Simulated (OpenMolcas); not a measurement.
Run report: Ti³⁺, multiconfigurational calculation

- system: Ti³⁺, among 4 point charges of −1.5 e at 1.78 Å, tetrahedron (Td), whose field is part of the energies.
- method: state-averaged SS-CASPT2, IPEA shift 0.25, imaginary shift 0.1 hartree, closed shells 3s 3p correlated, active space 1 electron in the shell 3d, basis ANO-RCC-VDZP, DKH2 scalar Hamiltonian, spin-orbit coupling by RASSI with atomic mean-field integrals (OpenMolcas)

Results in brief:

- outcome: converged
- energy of the lowest spin-free term: −856.65805 hartree
- energy of the lowest spin-orbit level: −856.65809 hartree
- CASPT2 correlation energy: −0.2093 hartree
- largest spread among components of a term: 109.4 cm⁻¹
- lowest reference weight: 0.960
- hardware: 1 thread of AMD EPYC (Zen 3), 200 GiB of memory available, shared host
- wall time: 0.87 s

Notes:

The components of ²T2, which symmetry makes degenerate, are split by 109 cm⁻¹ in CASPT2. This is an artefact; the levels of such states rest on averages and are uncertain by about as much. Caveats: point charges lack covalency, field too small at true ligand charges.

Input:
```
&GATEWAY
Coord
1

Ti 0.0 0.0 0.0
Basis=ANO-RCC-VDZP
Group=NoSym
NoMove
AngMom=0.0 0.0 0.0
AMFI
XField
4 Angstrom 0
1.027683 1.027683 1.027683 -1.500000
1.027683 -1.027683 -1.027683 -1.500000
-1.027683 1.027683 -1.027683 -1.500000
-1.027683 -1.027683 1.027683 -1.500000
&SEWARD
&RASSCF
FileOrb=start.orb
Symmetry=1
Spin=2
nActEl=1 0 0
Inactive=9
Ras2=5
CIRoot=5 5 1
SDav=5
CIMx=300
Iter=120 100
PrWF=0.3
OrbListing=Nothing
MaxOrb=0
>>> COPY $Project.JobIph JOB001
&RASSI
NrOfJobIphs=1 5
1 2 3 4 5
IphNames
JOB001
EJob
SpinOrbit
DIPRint=1.0
SOCoupling=1000.0
Subsets=2
Property=9
'ANGMOM' 1 'ANGMOM' 2 'ANGMOM' 3 'MLTPL  1' 1 'MLTPL  1' 2 'MLTPL  1' 3
'AMFI' 1 'AMFI' 2 'AMFI' 3
SOProperty=3
'ANGMOM' 1 'ANGMOM' 2 'ANGMOM' 3
>>> COPY JOB001 $Project.JobIph
&CASPT2
Multistate=5 1 2 3 4 5
NoMult
Frozen=5
IPEA=0.25
Imaginary=0.1
MaxIter=60
WThr=0.0 0.3 0.05
PrWF=0.5
NoMix
```

The file start.orb holds starting orbitals from an earlier step. A driver script formed the levels outside the program, from RASSI's spin-orbit matrix and the CASPT2 energies (for multi-state variants, the effective Hamiltonian), averaged over the components of each term or state. The log and the time are those of the CASPT2 step.

Command:
```bash
OMP_NUM_THREADS=1 MOLCAS_MEM=1689 MOLCAS_PROJECT=a pymolcas a.inp > a.log  # once for each step of the input, in one work folder
```

Output (extracts):
```
--- CASPT2 ---
Orbital specifications:
      -----------------------

      Symmetry species                           1
                                                 a
      Frozen orbitals                            5
      Inactive orbitals                          4
      Active orbitals                            5
      Secondary orbitals                        20
      Deleted orbitals                           0
      Number of basis functions                 34
Type of calculation                        SS-CASPT2
      Fock operator                              state-specific
      IPEA shift                                 0.25
      Real shift                                 0.00
      Imaginary shift                            0.10
      The input orbitals will be transformed to quasi-canonical
Reference energy:        -856.4487427588
      E2 (Non-variational):      -0.2091909976
      Shift correction:          -0.0000869743
      E2 (Variational):          -0.2092779719
      Total energy:            -856.6580207306
      Residual norm:              0.0000000431
      Reference weight:           0.96061
      Contributions to the CASPT2 correlation energy
      Active & Virtual Only:          0.0000000001
      One Inactive Excited:          -0.0400539367
      Two Inactive Excited:          -0.1691370610
Reference energy:        -856.4487427588
      E2 (Non-variational):      -0.2092471146
      Shift correction:          -0.0000871125
      E2 (Variational):          -0.2093342270
      Total energy:            -856.6580769858
      Residual norm:              0.0000000437
      Reference weight:           0.96058
      Contributions to the CASPT2 correlation energy
      Active & Virtual Only:          0.0000000001
      One Inactive Excited:          -0.0401120149
      Two Inactive Excited:          -0.1691350998
::    CASPT2 Root  1     Total energy:   -856.65802073
::    CASPT2 Root  2     Total energy:   -856.65807699
::    CASPT2 Root  3     Total energy:   -856.64294483
::    CASPT2 Root  4     Total energy:   -856.64294485
::    CASPT2 Root  5     Total energy:   -856.64244641
```

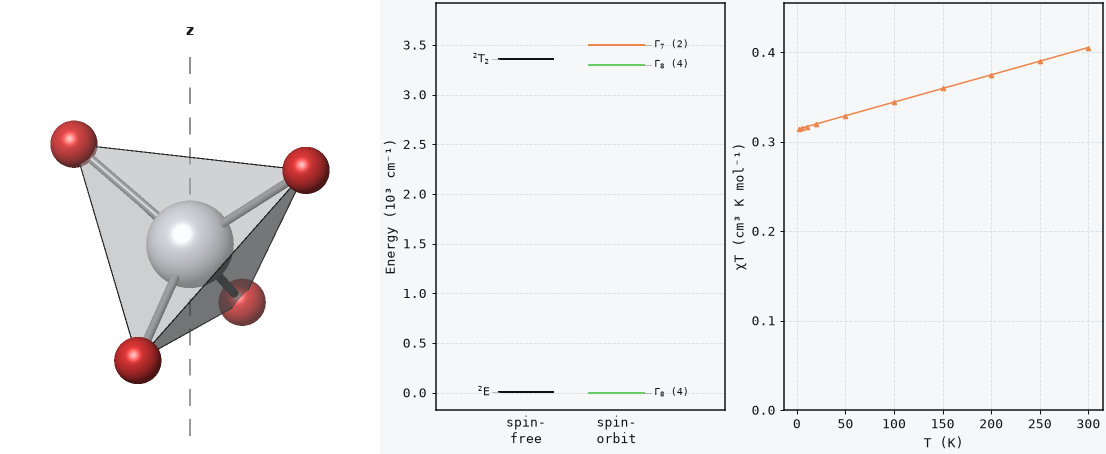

Figure 1. Ti³⁺ (3d) among 4 point charges of −1.5 e at 1.78 Å, arranged as: tetrahedron (Td), with its levels and susceptibility. Labels give the representation in O, Td, D4 or D3 as the site allows (double group for half-integer spin) where it could be assigned and, in brackets, the degeneracy; spin-free states, where drawn, share the zero of the spin-orbit levels. Powder susceptibility by Van Vleck's formula. The ground level is Γ₈, 4-fold degenerate, 100 % from states of spin multiplicity 2. The next level lies at 3,300 cm⁻¹ (Γ₈). The lowest spin-free state is ²E, from the free-ion D term; of the same spin there follows at 3,350 cm⁻¹ (²T₂) above it. A ligand-field fit to the spin-free states gives |10Dq| = 3,350 cm⁻¹. χT is 0.314 cm³ K mol⁻¹ at 2 K and 0.405 at 300 K, an effective moment of 1.80 μB.
